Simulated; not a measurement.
Single-point calculation, with input and output: AlGa₃N₄

System: AlGa₃N₄ (8 atoms in the cell).
Method: DFT, r2SCAN, plane waves, PAW, no spin polarisation.

The structure derives from a Materials Project entry. Figures and captions count atoms from 1; the log counts them from 0 in places.

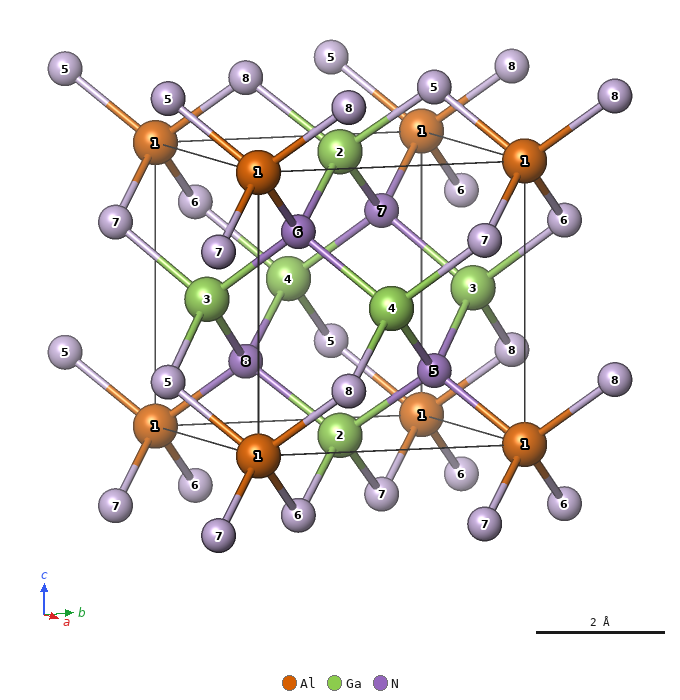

**Figure 1.** The input geometry (ball-and-stick view of the cell of the calculation, seen slightly off an axis; neighbours outside the cell are drawn fainter; atoms are numbered from 1 in the order of the input). Near neighbours in the crystal (not all of them lie inside the picture): Al has 4 N at 1.89 Å; Ga has 4 N at 1.95 Å; N has 1 Al at 1.89 Å and 3 Ga at 1.95 Å.

**Input file**
```yaml
crystal:
  lattice:
    - [4.4653445388, 0.0, 0.0]
    - [0.0, 4.4653445388, 0.0]
    - [0.0, 0.0, 4.4653445388]
  atoms:
    - { symbol: Al, position: [0.0, 0.0, 0.0] }
    - { symbol: Ga, position: [0.5, 0.5, 0.0] }
    - { symbol: Ga, position: [0.5, 0.0, 0.5] }
    - { symbol: Ga, position: [0.0, 0.5, 0.5] }
    - { symbol: "N", position: [0.7553510549, 0.7553510549, 0.2446489451] }
    - { symbol: "N", position: [0.7553510549, 0.2446489451, 0.7553510549] }
    - { symbol: "N", position: [0.2446489451, 0.7553510549, 0.7553510549] }
    - { symbol: "N", position: [0.2446489451, 0.2446489451, 0.2446489451] }
basis:
  ecutwfc: 500
  xc_grid: 4
kpoints:
  mp_grid: { grid: [5, 5, 5] }
hamiltonian:
  xc: r2scan
scf:
  occupations: { method: gaussian, width: 0.02 }
  mixing: { preconditioner: kerker_dos }
output:
  forces: true
  eigenvalues: true
  stress: true
```

Machine: 1 thread of Arm Neoverse V2, 24 GiB of memory available, shared host.

Command:
```bash
dft run input.yaml --threads 1 --pin off --max-ram 3072MiB --backend cpu --events-out ev --progress --plain --runs-dir out
```

**Log**
```
Engine: dft, aarch64-unknown-linux-gnu
Pseudopotentials: kind: paw
Pseudopotential: Al, paw, valence charge 3, recommended cutoff 500 eV (meta_gga), Al.paw
Pseudopotential: Ga, paw, valence charge 13, recommended cutoff 500 eV (meta_gga), Ga.paw
Pseudopotential: N, paw, valence charge 5, recommended cutoff 500 eV (meta_gga), N.paw
Functional definition: r2SCAN
  parameter k0 = 0.174
  parameter k1 = 0.065
  parameter a1 = 4.9479
  exchange = r2scan_x(k0 = k0, k1 = k1, a1 = a1)
  correlation = r2scan_c
Crystal: 8 atoms, lattice volume = 89.036 Å³
Basis set: ecut = 500 eV, 2301 PW (Γ), exchange–correlation on 144×144×144 points (64 copies of the dense FFT grid, shifted against one another)
Bands: 39, of which v1, the nominal top of the filled ones, is band 31 counted from 1 (30 counted from 0)
Symmetry: 24 space group operations
Space group: P-43m (ITA 215), of the structure as read, at distance tolerance 4.5e-5 Å
k-points: 10 of 125 (time reversal used)
Non-local potential: Al, projectors of the file, l = 0: 2, l = 1: 2, l = 2: 1
Non-local potential: Ga, projectors of the file, l = 0: 2, l = 1: 2, l = 2: 3, l = 3: 1
Non-local potential: N, projectors of the file, l = 0: 2, l = 1: 2, l = 2: 1
PAW form: soft (Blöchl's): semilocal exchange-correlation on the pseudo side does not see the compensation charge
PAW frozen core: Al, regenerated for the run's functional (the file was generated under x = pbe(κ = 0.804, μ = 0.2195149727645171), c = pbe(β = 0.06672455060314922))
PAW frozen core: Ga, regenerated for the run's functional (the file was generated under x = pbe(κ = 0.804, μ = 0.2195149727645171), c = pbe(β = 0.06672455060314922))
PAW frozen core: N, regenerated for the run's functional (the file was generated under x = pbe(κ = 0.804, μ = 0.2195149727645171), c = pbe(β = 0.06672455060314922))
PAW one-centre angular grid: Al, 302 points (default); XC on 160 Gauss nodes
PAW one-centre angular grid: Ga, 590 points (default); XC on 160 Gauss nodes
PAW one-centre angular grid: N, 302 points (default); XC on 160 Gauss nodes
Initial density: superposition of atomic densities (neutral atoms: chi_scale 0, normalization atom), corrected by the library's trained network
Initial wavefunctions: pseudopotential atomic-orbital guess
Functional: x = r2scan, c = r2scan; τ floored in thin density (d = 2e-4 eV/Å³)
SCF iter   1: F=—  HF=-13457.387148 eV  |F-HF|=—  |Δ(HF+E_count)|=         —  Δρ=1.12e-2  dr2=5.23e-2  dr2_τ=4.39e-1  ethr=1.77e-3  ⟨swp⟩=6.6  Hψ=1577  notcnv=0
SCF iter   2: F=—  HF=-13457.550591 eV  |F-HF|=—  |Δ(HF+E_count)|=   1.63e-1  Δρ=4.44e-3  dr2=1.09e-2  dr2_τ=3.48e-4  ethr=8.43e-5  ⟨swp⟩=3.0  Hψ=871  notcnv=0  defer=34
SCF iter   3: F=—  HF=-13457.550423 eV  |F-HF|=—  |Δ(HF+E_count)|=   1.68e-4  Δρ=2.97e-3  dr2=2.69e-3  dr2_τ=1.89e-4  ethr=1.75e-5  ⟨swp⟩=2.0  Hψ=672  notcnv=0  defer=24
automatic band count: iteration 3 solves 38 bands in place of 39: the levels show a gap, and the empty bands left out lie too high to hold charge; the band table lists the bands solved (type scf.n_extra_bands for more)
SCF iter   4: F=—  HF=-13457.550570 eV  |F-HF|=—  |Δ(HF+E_count)|=   1.48e-4  Δρ=6.38e-4  dr2=3.17e-4  dr2_τ=1.10e-4  ethr=4.34e-6  ⟨swp⟩=3.0  Hψ=712  notcnv=0  defer=24
SCF iter   5: F=—  HF=-13457.550530 eV  |F-HF|=—  |Δ(HF+E_count)|=   4.07e-5  Δρ=1.38e-4  dr2=1.66e-5  dr2_τ=9.99e-7  ethr=5.12e-7  ⟨swp⟩=2.0  Hψ=590  notcnv=0  defer=24
SCF iter   6: F=—  HF=-13457.550525 eV  |F-HF|=—  |Δ(HF+E_count)|=   5.14e-6  Δρ=8.12e-5  dr2=6.01e-6  dr2_τ=3.75e-7  ethr=2.67e-8  ⟨swp⟩=2.0  Hψ=662  notcnv=0  defer=24
SCF iter   7: F=—  HF=-13457.550524 eV  |F-HF|=—  |Δ(HF+E_count)|=   7.11e-7  Δρ=4.47e-5  dr2=1.82e-6  dr2_τ=2.93e-8  ethr=9.70e-9  ⟨swp⟩=2.2  Hψ=478  notcnv=0  defer=24
SCF iter   8: F=—  HF=-13457.550524 eV  |F-HF|=—  |Δ(HF+E_count)|=   3.11e-7  Δρ=1.34e-5  dr2=1.66e-7  dr2_τ=3.08e-9  ethr=2.93e-9  ⟨swp⟩=2.0  Hψ=475  notcnv=0  defer=24
SCF iter   9: F=-13457.550524 eV  HF=-13457.550524 eV  |F-HF|=7.62e-10  |Δ(HF+E_count)|=   2.78e-8  Δρ=1.24e-6  dr2=1.42e-9  dr2_τ=1.26e-11  ethr=1.61e-10  ⟨swp⟩=8.3  Hψ=1376  notcnv=0
SCF 1 converged in 9 iterations: F = -13457.550524 eV  dr2 = 1.42e-9
  greatest PAW one-centre occupation: 0.995 electrons in one spin orbital (limit 2), on the Ga atom at site 3 (counted from 0), in its partial waves of l = 2
SCF converged after 9 iterations
Free energy (F): -13457.550524 eV
Harris-Foulkes:  -13457.550524 eV  (|F-HF|=7.62e-10)
Internal energy: -13457.550524 eV  (E = F + TS)
E sigma→0 (E₀):  -13457.550524 eV
Fermi energy:    10.193316 eV
--- Per-component energies (eV) ---
  E_band       = -45.948941
  E_kinetic    = 901.717326
  E_local      = -6515.426051  (includes V_loc(G=0)·N_el)
  E_nonlocal   = 1483.486059
  E_hartree    = 2992.245507
  E_xc         = -464.147531
  E_vxc        = -550.048376  (∫ρ·V_xc dr)
  E_paw        = -7014.168471  (= ΣΔE_a)
  E_vpaw       = -1380.117768  (= ΣTr[D̂ρ^β])
  E_aug_tail   = -0.000037  (compensation charges beyond the density's cutoff)
  E_vtau       = 29.949683  (kinetic-family band-sum trace: ∫τ·v_τ [+ j·A + Jᵃ·Aᵃ] dr)
  E_ewald      = -4839.119749
  E_core_change = -2.137576  (= ΣΔE_core)
  E_smearing   = -0.000000  (= −TS)
  E_closure    = -0.000000  (closes the sum)
  Σ components = -13457.550524   (vs F -13457.550524, Δ=0.00e0)
--- Forces (eV/Å), atoms counted from 1 ---
  atom   1  Al    -0.00000000     0.00000000    -0.00000000
  atom   2  Ga    -0.00000000     0.00000000    -0.00000000
  atom   3  Ga    -0.00000000     0.00000000     0.00000000
  atom   4  Ga    -0.00000000     0.00000000     0.00000000
  atom   5  N     -0.00047602    -0.00047602     0.00047602
  atom   6  N     -0.00047602     0.00047602    -0.00047602
  atom   7  N      0.00047602    -0.00047602    -0.00047602
  atom   8  N      0.00047602     0.00047602     0.00047602
  max |Σ_I F_I| component: 9.25e-17 eV/Å
--- Stress (GPa, compression-positive) ---
        0.006136       0.000000       0.000000
       -0.000000       0.006136      -0.000000
        0.000000      -0.000000       0.006136
  P = ⅓ Tr σ = 0.0061 GPa (0.061 kbar)
--- Band table (eV; the first three rows and the last of 10) ---
  k-point 0: bands = ["-7.7081", "-6.3525", "-6.3525", "-6.3525", "-4.7841", "-4.7841", "-4.7841", "-4.7832", "-4.6791", "-4.6791", "-4.5601", "-4.5601", "-4.5601", "-4.5115", "-4.5115", "-4.4467", "-3.2391", "-3.2391", "-3.2391", "2.6733", "2.6733", "3.4370", "6.2440", "6.2440", "6.2440", "6.2690", "6.2690", "6.2690", "8.7848", "8.7848", "8.7848", "11.6016", "12.7118", "12.7118", "12.7118", "15.9643", "15.9643", "18.0260"]
  k-point 1: bands = ["-7.5507", "-6.4258", "-6.3558", "-6.3558", "-4.7849", "-4.7781", "-4.7781", "-4.7362", "-4.6728", "-4.6620", "-4.6025", "-4.6025", "-4.5570", "-4.5281", "-4.5113", "-4.4601", "-3.5903", "-3.1629", "-3.1629", "2.8448", "3.0590", "3.7216", "5.8442", "5.9052", "5.9052", "5.9409", "6.4612", "6.4612", "7.8453", "8.5120", "8.5120", "12.5860", "13.1691", "13.5405", "13.5405", "16.2758", "16.6628", "18.4045"]
  k-point 2: bands = ["-7.1509", "-6.6831", "-6.3611", "-6.3611", "-4.7510", "-4.7510", "-4.7377", "-4.6826", "-4.6826", "-4.6813", "-4.6408", "-4.6315", "-4.5416", "-4.5233", "-4.5148", "-4.4912", "-4.1925", "-3.0428", "-3.0428", "3.2413", "3.5536", "4.6722", "5.0828", "5.4176", "5.4241", "5.4241", "6.3742", "7.0101", "7.0101", "7.8425", "7.8425", "13.9628", "14.1387", "15.1928", "15.1928", "16.8882", "17.8647", "17.9805"]
  k-point 9: bands = ["-6.7435", "-6.5679", "-6.5140", "-6.5140", "-4.7849", "-4.7849", "-4.7639", "-4.7168", "-4.7168", "-4.6083", "-4.5816", "-4.5816", "-4.5030", "-4.5030", "-4.4810", "-3.9483", "-3.6829", "-3.6829", "-3.3217", "2.0219", "2.0219", "2.2896", "2.7830", "7.2910", "7.3914", "7.3914", "7.6909", "7.6909", "7.8922", "8.0778", "8.0778", "14.4596", "14.9624", "14.9624", "16.0204", "17.7541", "17.7541", "17.9244"]
```

**Results in brief**

- outcome: converged
- space group (tolerance 0.01 Å): P-43m (215)
- electrons treated: 62
- free energy: −13457.5505 eV
- Fermi energy: 10.193 eV
- gap on the k-point mesh: 2.82 eV
- pressure: 0.01 GPa
- largest force (length of the vector): 0.001 eV/Å
- wall time: 8.8 s
- peak memory: 0.49 GiB

Settings chosen away from the usual ones: basis.xc_grid set to 4; kpoints.mp_grid.grid set to [5, 5, 5] (from [6, 6, 6]); scf.mixing.preconditioner set to kerker_dos. These settings are looser than, or depart from, a standard set-up, so the numbers are not reference values for this system.
